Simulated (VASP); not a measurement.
# The band structure of NbTe₂, by element

NbTe₂, trigonal, space group P3̄m1 (No. 164); a = 3.817 Å and c = 7.334 Å. Computed with LDA in VASP (9 × 9 × 4 k-points). The size of the dots shows how much of each state lies on each element, as shares of the weight projected on atoms.

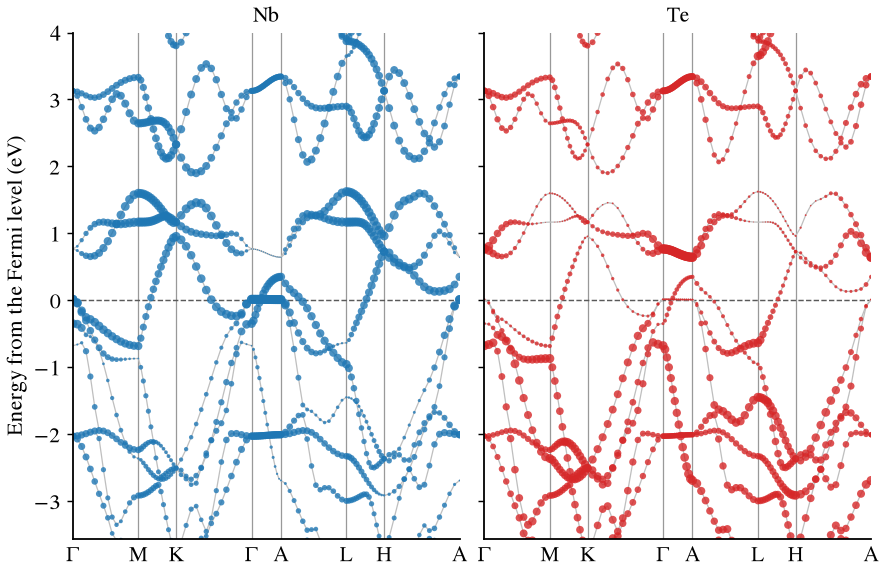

Within 0.3 eV of the Fermi level the states on these lines have 86 % of their weight on Nb and 14 % on Te. Spin–orbit coupling is left out; with Te in the crystal it would split and shift some of these bands, gaps included. The run says nothing on whether this crystal structure is the stable one.

Cost of the run (VASP, SCF and bands, LDA, NbTe2, 3 atoms, k-mesh 9×9×4, cutoff 400 eV): 44 s of wall time on 4 MPI ranks of Intel Xeon Platinum 8488C (Sapphire Rapids), shared host.
